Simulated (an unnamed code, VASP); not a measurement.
# Cross-check of CdF2 between VASP and the unnamed code

Aim: how closely do two programs agree when they are given the same cell, functional and k mesh? The cell comes out of the VASP series on this material, whose earlier steps may have relaxed, scaled or displaced it; both programs get it as it stands.

Method: plane waves, with VASP 6.6.1 beside it; relaxation of cell and atoms at LDA, in the unnamed code.

### 1. Starting point

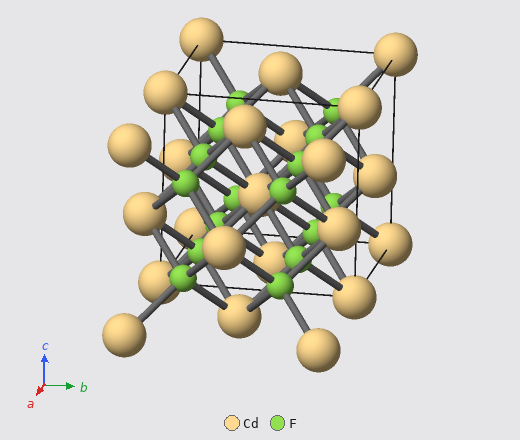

The starting structure, seen slightly off an axis (cadmium orange, fluorine green). 2×1×1 cells are drawn. This picture shows the conventional cell, with its axes. Some periodic images of atoms are drawn too.

### 2. The unnamed code: relaxation of cell and atoms, LDA

The unnamed code runs on its default PAW (the set named soft_2) files.

The relaxed volume is the usual yardstick between codes: its relative difference is about their pressure difference at one cell divided by the bulk modulus.

input.yaml reads:

```yaml
crystal:
  lattice:
    - [0.0, 2.6564831143, 2.6564831143]
    - [2.6564831143, 0.0, 2.6564831143]
    - [2.6564831143, 2.6564831143, 0.0]
  atoms:
    - { symbol: Cd, position: [0.0, 0.0, 0.0] }
    - { symbol: F, position: [0.75, 0.75, 0.75] }
    - { symbol: F, position: [0.25, 0.25, 0.25] }
hamiltonian:
  xc: lda
  pseudopotentials: { kind: paw }
kpoints:
  mp_grid: { grid: [8, 8, 8] }
scf:
  occupations: { method: gaussian, width: 0.03 }
relax:
  f_tol: 0.01
  max_steps: 60
  cell: { stress_tol: 0.05 }
output:
  forces: true
  stress: true
```

Launch:

```bash
$ dft run input.yaml --threads 4 --pin off --max-ram 9216MiB --backend cpu --events-out ev --progress --plain --runs-dir out
```

Numbers of over 12 decimals in the logs are rounded to 6 here.

Log:

```text
Engine: dft, aarch64-unknown-linux-gnu
Pseudopotentials: kind: paw
Pseudopotential: Cd, paw, valence charge 20, recommended cutoff 420 eV (normal), Cd.paw
Pseudopotential: F, paw, valence charge 7, recommended cutoff 420 eV (normal), F.paw
Functional definition: SPW92
  exchange = slater_x
  correlation = pw_c
Crystal: 3 atoms, lattice volume = 37.493 Å³
Basis set: ecut = 420 eV, 725 PW (Γ)
Bands: 21, of which v1, the nominal top of the filled ones, is band 17 counted from 1 (16 counted from 0)
Symmetry: 48 space group operations
Space group: Fm-3m (ITA 225), of the structure as read, at distance tolerance 3.3e-5 Å
k-points: 29 of 512
Non-local potential: Cd, projectors of the file, l = 0: 3, l = 1: 2, l = 2: 2, l = 3: 1
Non-local potential: F, projectors of the file, l = 0: 2, l = 1: 2, l = 2: 1
PAW form: soft (Blöchl's): semilocal exchange-correlation on the pseudo side does not see the compensation charge
PAW frozen core: Cd, regenerated for the run's functional, and the local potential with it (the file was generated under x = pbe(κ = 0.804, μ = 0.219515), c = pbe(β = 0.066725))
PAW frozen core: F, regenerated for the run's functional, and the local potential with it (the file was generated under x = pbe(κ = 0.804, μ = 0.219515), c = pbe(β = 0.066725))
PAW one-centre angular grid: Cd, 590 points (default); XC on 64 Gauss nodes
PAW one-centre angular grid: F, 110 points (default); XC on 64 Gauss nodes
Initial density: superposition of atomic densities (neutral atoms: chi_scale 0, normalization atom), corrected by the library's trained network
Initial wavefunctions: pseudopotential atomic-orbital guess
Functional: x = slater, c = lda
SCF iter   1: F=—  HF=-9706.395193 eV  |F-HF|=—  |Δ(HF+E_count)|=         —  Δρ=2.36e-2  dr2=1.47e-1  ethr=1.77e-3  ⟨swp⟩=5.7  Hψ=2486  notcnv=0
preconditioner: auto → none  [insulator: Δε(μ)=2.682 eV  Ē_g=16.365 eV  σ=0.030 eV  W_gap=1.00  n_scr=14 (ndim 8)  ℏωp=30.9 eV  f_vac=0.123  D(μ)=0.00/eV (n_scr^D=0)  ε∞_Penn≈4.6]
SCF iter   2: F=—  HF=-9706.359263 eV  |F-HF|=—  |Δ(HF+E_count)|=   3.59e-2  Δρ=1.22e-2  dr2=2.73e-2  ethr=4.33e-4  ⟨swp⟩=2.0  Hψ=1334  notcnv=0
SCF iter   3: F=—  HF=-9706.350655 eV  |F-HF|=—  |Δ(HF+E_count)|=   8.61e-3  Δρ=2.04e-3  dr2=7.33e-4  ethr=8.03e-5  ⟨swp⟩=2.0  Hψ=1097  notcnv=0
SCF iter   4: F=—  HF=-9706.350426 eV  |F-HF|=—  |Δ(HF+E_count)|=   2.29e-4  Δρ=8.57e-4  dr2=8.72e-5  ethr=2.16e-6  ⟨swp⟩=1.6  Hψ=670  notcnv=0
SCF iter   5: F=—  HF=-9706.350393 eV  |F-HF|=—  |Δ(HF+E_count)|=   3.33e-5  Δρ=2.96e-5  dr2=1.61e-7  ethr=2.56e-7  ⟨swp⟩=2.0  Hψ=986  notcnv=0
SCF iter   6: F=-9706.350392 eV  HF=-9706.350393 eV  |F-HF|=1.04e-9  |Δ(HF+E_count)|=   6.79e-9  Δρ=4.17e-6  dr2=3.35e-9  ethr=2.94e-10  ⟨swp⟩=4.0  Hψ=1928  notcnv=0
SCF 1 converged in 6 iterations: F = -9706.350392 eV  dr2 = 3.35e-9
  greatest PAW one-centre occupation: 1.000 electrons in one spin orbital (limit 2), on the Cd atom at site 0 (counted from 0), in its partial waves of l = 0
relax step   1: F+E_penalty+E_count = -9706.35039250 eV  Δ(F+E_penalty+E_count) = +0.000e0 eV  max|allowed force component| = 4.626e-18 eV/Å  Δτ_max = 0.0000 Å  P = -1.092 GPa  Ω = 37.493 Å³  (6 SCF iters, dr2 threshold 1.00e-7 eV, accepted)
[...]
relax step   2: F+E_penalty+E_count = -9706.35319999 eV  Δ(F+E_penalty+E_count) = -2.807e-3 eV  max|allowed force component| = 3.315e-17 eV/Å  Δτ_max = 0.0000 Å  P = -0.013 GPa  Ω = 37.192 Å³  energy of the carried Pulay correction = +1.764e-3 eV  (5 SCF iters, dr2 threshold 3.00e-7 eV, accepted)
[...]
relax step   3: F+E_penalty+E_count = -9706.35155704 eV  Δ(F+E_penalty+E_count) = +1.643e-3 eV  max|allowed force component| = 2.467e-17 eV/Å  Δτ_max = 0.0000 Å  P = -0.095 GPa  Ω = 37.192 Å³  stress off target by 9.50e-2 GPa  SCF on the basis re-selected at this cell (its energy is not comparable with the rows above)  (6 SCF iters)
[...]
relax step   4: F+E_penalty+E_count = -9706.35171863 eV  Δ(F+E_penalty+E_count) = -1.616e-4 eV  max|allowed force component| = 3.585e-17 eV/Å  Δτ_max = 0.0000 Å  P = -0.002 GPa  Ω = 37.166 Å³  energy of the carried Pulay correction = +1.536e-4 eV  (4 SCF iters, dr2 threshold 2.26e-8 eV, accepted)
[...]
relax step   5: F+E_penalty+E_count = -9706.35155274 eV  Δ(F+E_penalty+E_count) = +1.659e-4 eV  max|allowed force component| = 4.086e-17 eV/Å  Δτ_max = 0.0000 Å  P = -0.006 GPa  Ω = 37.166 Å³  stress off target by 5.64e-3 GPa  SCF on the basis re-selected at this cell (its energy is not comparable with the rows above)  (4 SCF iters)
basis re-selected at this cell: Δ(F+E_penalty+E_count) = +1.659e-4 eV, ΔP = -0.003 GPa vs the last step (what re-selecting the basis moved, of the pressure what is left beyond the Pulay correction that the steps carried, after the strain that the cell walked since its last selection, with what the two solves' SCF thresholds leave and, on support functions, any second-order correction that the steps lacked; it is no m [...]
SCF converged after 4 iterations
Free energy (F): -9706.351553 eV
Harris-Foulkes:  -9706.351553 eV  (|F-HF|=1.27e-11)
Internal energy: -9706.351553 eV  (E = F + TS)
E sigma→0 (E₀):  -9706.351553 eV
Fermi energy:    8.305643 eV
--- Per-component energies (eV) ---
  E_band       = -467.082948
  E_kinetic    = 916.403949
  E_local      = -4133.173421  (includes V_loc(G=0)·N_el)
  E_nonlocal   = 196.203774
  E_hartree    = 1828.091335
  E_xc         = -330.418993
  E_vxc        = -421.915889  (∫ρ·V_xc dr)
  E_paw        = -4325.766272  (= ΣΔE_a)
  E_vpaw       = -680.788136  (= ΣTr[D̂ρ^β])
  E_aug_tail   = 0.004109  (compensation charges beyond the density's cutoff)
  E_ewald      = -3858.689106
  E_core_change = 0.993072  (= ΣΔE_core)
  E_smearing   = -0.000000  (= −TS)
  E_closure    = -0.000000  (closes the sum)
  Σ components = -9706.351553   (vs F -9706.351553, Δ=0.00e0)
--- Forces (eV/Å), atoms counted from 1 ---
  atom   1  Cd    -0.00000000     0.00000000     0.00000000
  atom   2  F      0.00000000     0.00000000     0.00000000
  atom   3  F      0.00000000    -0.00000000    -0.00000000
  max |Σ_I F_I| component: 1.39e-17 eV/Å
--- Stress (GPa, compression-positive) ---
       -0.005638       0.000000      -0.000000
       -0.000000      -0.005638      -0.000000
       -0.000000      -0.000000      -0.005638
  P = ⅓ Tr σ = -0.0056 GPa (-0.056 kbar)
--- Relaxed structure (3 steps of the walk, 3 accepted, 2 SCFs on fresh bases) ---
  F+E_penalty+E_count = -9706.35155274 eV   max|allowed force component| = 4.086e-17 eV/Å   (the final SCF, on the basis selected at the relaxed cell)
  cell:  # Å, volume = 37.1660 Å³
    - [0, 2.648736, 2.648736]
    - [2.648736, 0, 2.648736]
    - [2.648736, 2.648736, 0]
  atoms:
    - { symbol: Cd, position: [0, 0, 0] }
    - { symbol: F, position: [0.750000, 0.750000, 0.750000] }
    - { symbol: F, position: [0.25, 0.25, 0.25] }
```

Run time: 2 s. Hardware: 4 threads of Arm Neoverse V1, shared host; peak memory 0.31 GiB; 6.2 s of CPU time.

### 3. VASP: relaxation of cell and atoms, LDA

The same cell, functional (in two slightly different forms), mesh and smearing now go to VASP, with its own data sets and cutoff.

Lines of VASP's logs that name or quote its potential files are left out.

INCAR reads:

```
SYSTEM = CdF2
PREC = Accurate
ENCUT = 560
EDIFF = 1E-07
NELM = 100
ISMEAR = 0
SIGMA = 0.03
LREAL = .FALSE.
ALGO = Normal
GGA = CA
NBANDS = 19
LORBIT = 11
LWAVE = .FALSE.
LCHARG = .FALSE.
KPAR = 4
IBRION = 2
NSW = 50
ISIF = 3
EDIFFG = -0.002
```

POSCAR reads:

```
CdF2
1.0
    0.0000000000      2.6564831143      2.6564831143
    2.6564831143      0.0000000000      2.6564831143
    2.6564831143      2.6564831143      0.0000000000
Cd F
1 2
Direct
    0.0000000000      0.0000000000      0.0000000000
    0.7500000000      0.7500000000      0.7500000000
    0.2500000000      0.2500000000      0.2500000000
```

KPOINTS reads:

```
Automatic mesh
0
Gamma
8 8 8
0 0 0
```

The projector-augmented-wave data sets are Cd and F (LDA family, release 64).

Launch:

```bash
$ mpirun -np 4 vasp_std
```

Log:

```text
[banner, memory and clock lines left out]
running    4 mpi-ranks, on    1 nodes
 distrk:  each k-point on    1 cores,    4 groups
 distr:  one band on    1 cores,    1 groups

 POSCAR found type information on POSCAR CdF
 POSCAR found :  2 types and       3 ions
 LDA part: xc-table for (Slater(with rela. corr.)+CA(PZ))
 , standard interpolation
 POSCAR, INCAR and KPOINTS ok, starting setup
 FFT: planning ... GRIDC
 FFT: planning ... GRID_SOFT
 FFT: planning ... GRID
 WAVECAR not read
 entering main loop
       N       E                     dE             d eps       ncg     rms          rms(c)
DAV:   1     0.203041236951E+03    0.20304E+03   -0.16637E+04  1150   0.149E+03
DAV:   2    -0.516948561477E+01   -0.20821E+03   -0.20095E+03  1161   0.364E+02
DAV:   3    -0.142114152763E+02   -0.90419E+01   -0.90138E+01  1233   0.836E+01
DAV:   4    -0.142560698422E+02   -0.44655E-01   -0.44651E-01  1186   0.596E+00
DAV:   5    -0.142562324726E+02   -0.16263E-03   -0.16263E-03  1204   0.335E-01    0.106E+01
DAV:   6    -0.127595827472E+02    0.14966E+01   -0.37521E+00  1422   0.366E+01    0.805E+00
DAV:   7    -0.127696097996E+02   -0.10027E-01   -0.68355E-01  1129   0.807E+00    0.462E+00
DAV:   8    -0.127455029908E+02    0.24107E-01   -0.13144E-01  1162   0.343E+00    0.682E-01
DAV:   9    -0.127374129926E+02    0.80900E-02   -0.27670E-02  1375   0.222E+00    0.875E-02
DAV:  10    -0.127376822245E+02   -0.26923E-03   -0.27357E-03  1132   0.539E-01    0.664E-02
DAV:  11    -0.127376983361E+02   -0.16112E-04   -0.65109E-05  1210   0.128E-01    0.309E-02
DAV:  12    -0.127376952497E+02    0.30864E-05   -0.24984E-05  1132   0.493E-02    0.124E-02
DAV:  13    -0.127376954094E+02   -0.15969E-06   -0.19353E-06  1192   0.183E-02    0.162E-03
DAV:  14    -0.127376954088E+02    0.61254E-09   -0.11686E-07   888   0.371E-03
   1 F= -.12737695E+02 E0= -.12737695E+02  d E =-.127377E+02
 curvature:   0.00 expect dE= 0.000E+00 dE for cont linesearch  0.000E+00
 trial: gam= 0.00000 g(F)=  0.731E-47 g(S)=  0.414E-04 ort = 0.000E+00 (trialstep = 0.100E+01)
 search vector abs. value=  0.414E-04
 bond charge predicted
       N       E                     dE             d eps       ncg     rms          rms(c)
DAV:   1    -0.127382661300E+02   -0.57072E-03   -0.10822E-02  1138   0.123E+00    0.181E-01
DAV:   2    -0.127377481908E+02    0.51794E-03   -0.17373E-03  1138   0.395E-01    0.418E-02
DAV:   3    -0.127377122354E+02    0.35955E-04   -0.76950E-05  1152   0.183E-01    0.437E-02
DAV:   4    -0.127377071916E+02    0.50438E-05   -0.12140E-05  1227   0.428E-02    0.295E-02
DAV:   5    -0.127377057944E+02    0.13972E-05   -0.28881E-06  1108   0.196E-02    0.313E-03
DAV:   6    -0.127377056590E+02    0.13543E-06   -0.61036E-07  1206   0.168E-02    0.667E-04
DAV:   7    -0.127377056645E+02   -0.55611E-08   -0.50841E-08   551   0.210E-03
   2 F= -.12737706E+02 E0= -.12737706E+02  d E =-.102558E-04
 trial-energy change:   -0.000010  1 .order   -0.000011   -0.000041    0.000020
 step:   0.6648(harm=  0.6779)  dis= 0.00000  next Energy=   -12.737709 (dE=-0.136E-04)
 bond charge predicted
       N       E                     dE             d eps       ncg     rms          rms(c)
DAV:   1    -0.127377719046E+02   -0.66246E-04   -0.12183E-03  1138   0.412E-01    0.609E-02
DAV:   2    -0.127377136874E+02    0.58217E-04   -0.19535E-04  1132   0.133E-01    0.140E-02
DAV:   3    -0.127377095728E+02    0.41146E-05   -0.86657E-06  1152   0.617E-02    0.146E-02
DAV:   4    -0.127377090001E+02    0.57272E-06   -0.13737E-06  1128   0.144E-02    0.985E-03
DAV:   5    -0.127377088360E+02    0.16405E-06   -0.33011E-07  1108   0.667E-03    0.109E-03
DAV:   6    -0.127377088197E+02    0.16367E-07   -0.60581E-08   551   0.571E-03
   3 F= -.12737709E+02 E0= -.12737709E+02  d E =-.134109E-04
 curvature:  -0.34 expect dE=-0.175E-08 dE for cont linesearch -0.175E-08
 trial: gam=-0.01107 g(F)=  0.900E-48 g(S)=  0.518E-08 ort = 0.463E-06 (trialstep = 0.933E+00)
 search vector abs. value=  0.101E-09
 reached required accuracy - stopping structural energy minimisation
```

Parts of OUTCAR (step 3):

```text
ion  position               nearest neighbor table
   1  0.000  0.000  0.000-   2 2.30   2 2.30   2 2.30   3 2.30   3 2.30   3 2.30   3 2.30   2 2.30

  LATTYP: Found a face centered cubic cell.
 ALAT       =     5.3129662286

 Subroutine GETGRP returns: Found 48 space group operations
 (whereof 48 operations were pure point group operations)

The static configuration has the point symmetry O_h .

 Found     29 irreducible k-points:

   k-points           NKPTS =     29   k-points in BZ     NKDIM =     29   number of bands    NBANDS=     19

   dimension x,y,z NGX =    30 NGY =   30 NGZ =   30
   dimension x,y,z NGXF=    60 NGYF=   60 NGZF=   60

   ENCUT  =  560.0 eV  41.16 Ry    6.42 a.u.   7.25  7.25  7.25*2*pi/ulx,y,z

   NELECT =      26.0000    total number of electrons

 k-points in reciprocal lattice and weights: Automatic mesh
   0.00000000  0.00000000  0.00000000       0.002
   0.12500000  0.00000000  0.00000000       0.016
   0.25000000  0.00000000  0.00000000       0.016
   0.37500000  0.00000000  0.00000000       0.016
   0.50000000  0.00000000  0.00000000       0.008
   0.12500000  0.12500000  0.00000000       0.012
   0.25000000  0.12500000  0.00000000       0.047
   0.37500000  0.12500000  0.00000000       0.047
   0.50000000  0.12500000  0.00000000       0.047
[...]
-0.37500000  0.50000000  0.12500000       0.023
  -0.25000000  0.50000000  0.25000000       0.012

 average (electrostatic) potential at core
       1 -39.5252       2 -77.6461       3 -77.6461

 E-fermi :  -1.1383

 k-point     1 :       0.0000    0.0000    0.0000
  band No.  band energies     occupation
    ...
      9      -2.4506      2.00000
     10      -2.4506      2.00000
     11      -1.7564      2.00000
     12      -1.7564      2.00000
     13      -1.7564      2.00000
     14       1.6098      0.00000
     15      11.1606      0.00000
     16      11.1606      0.00000
     17      11.1606      0.00000
     18      16.1589      0.00000
    ...

 k-point     2 :       0.1250    0.0000    0.0000
  band No.  band energies     occupation
    ...
      9      -2.5478      2.00000
     10      -2.5478      2.00000
     11      -1.9031      2.00000
     12      -1.7615      2.00000
     13      -1.7615      2.00000
     14       2.2241      0.00000
     15      10.4379      0.00000
     16      11.4121      0.00000
     17      11.4121      0.00000
     18      17.2159      0.00000
    ...

 k-point     3 :       0.2500    0.0000    0.0000
  band No.  band energies     occupation
    ...
      9      -2.8417      2.00000
     10      -2.8417      2.00000
     11      -2.4994      2.00000
     12      -1.7433      2.00000
     13      -1.7433      2.00000
     14       3.5865      0.00000
     15       9.2669      0.00000
     16      12.0661      0.00000
     17      12.0661      0.00000
     18      17.4254      0.00000
    ...

  Total        0.0003277      0.0003277      0.0003277      0.0000000     -0.0000000      0.0000000
  in kB        0.0139888      0.0139888      0.0139888      0.0000000     -0.0000000      0.0000000
  external PRESSURE =       0.0139888 kB  Pullay stress =       0.0000000 kB

  energy-cutoff  :      560.00
  volume of cell :       37.53
      direct lattice vectors                 reciprocal lattice vectors
     0.000000000  2.657314629  2.657314629    -0.188159879  0.188159879  0.188159879
     2.657314629  0.000000000  2.657314629     0.188159879 -0.188159879  0.188159879
     2.657314629  2.657314629  0.000000000     0.188159879  0.188159879 -0.188159879

 POSITION                                       TOTAL-FORCE (eV/Angst)
 -----------------------------------------------------------------------------------
      0.00000      0.00000      0.00000         0.000000     -0.000000     -0.000000
      3.98597      3.98597      3.98597        -0.000000      0.000000      0.000000
      1.32866      1.32866      1.32866        -0.000000     -0.000000     -0.000000
 -----------------------------------------------------------------------------------
    total drift:                                0.000000     -0.000000      0.000000

  FREE ENERGIE OF THE ION-ELECTRON SYSTEM (eV)
  ---------------------------------------------------
  free  energy   TOTEN  =       -12.7377088197 eV

  energy  without entropy=      -12.7377088197  energy(sigma->0) =      -12.73770882

 reached required accuracy - stopping structural energy minimisation

 total charge
# of ion       s       p       d       tot
------------------------------------------
    1        0.250   0.221   9.687  10.158
    2        1.728   4.323   0.000   6.051
    3        1.728   4.323   0.000   6.051
--------------------------------------------------
tot          3.706   8.867   9.687  22.261

[... 3 further parts left out ...]
```

CONTCAR:

```
CdF2
   1.00000000000000
     0.0000000000000000    2.6573146292585328    2.6573146292585328
     2.6573146292585328    0.0000000000000000    2.6573146292585328
     2.6573146292585328    2.6573146292585328    0.0000000000000000
  Cd              F
     1     2
Direct
     0.0000000000000000    0.0000000000000000    0.0000000000000000
     0.7500000000000000    0.7500000000000000    0.7500000000000000
     0.2500000000000000    0.2500000000000000    0.2500000000000000
```

### 4. Side by side

Known differences besides the PAW data sets themselves: the two LDA forms differ slightly; both relaxations stop at a tolerance, which leaves soft axes loose, and VASP keeps its plane-wave basis; the data sets hold 34 valence electrons in the unnamed code (default PAW (the set named soft_2) files) and 26 in VASP; the cutoff is 420 eV in the unnamed code and 560 eV in VASP; the unnamed code makes its cores anew for this functional, VASP keeps those of its LDA data sets; the unnamed code adds a Pulay correction to the stress that steers its cell, VASP none. Total energies have different zeros and are not compared.

Compared:

```tsv
quantity	unnamed code	VASP	difference
volume (Å³)	37.17	37.53	-0.97 %
edge a after relaxation, in the typed setting (Å)	3.746	3.758	-0.32 %
```

The walks stopped with -0.01 GPa left in the unnamed code and 0.00 GPa in VASP; each walk ends within a tolerance, so the volume difference is uncertain by about these residues over the bulk modulus, most in soft cells.

### 5. Outcome

| Item | Value |
| --- | --- |
| difference in volume (relaxation of cell and atoms, LDA) | -0.97 % |

The difference in volume is -0.97 % (relaxation of cell and atoms, LDA), within the 1.2 % picked in this series as the mark of a large difference, as far as the stopping tolerances let one tell. How closely two codes agree says nothing of how well the functional describes the real material.

[Lines on the potential files, build, host, timing and source positions are cut from VASP's logs without a mark.]

[Logs are printed without paths, hosts, clocks, repeated set-up lines and the standing remarks that a program may print on its own settings, such as how far it seeks lower states.]

[Hosts, paths, dates, database ids (printed as entryN), source tags and the programs' standing remarks are cut or masked in the printed files.]
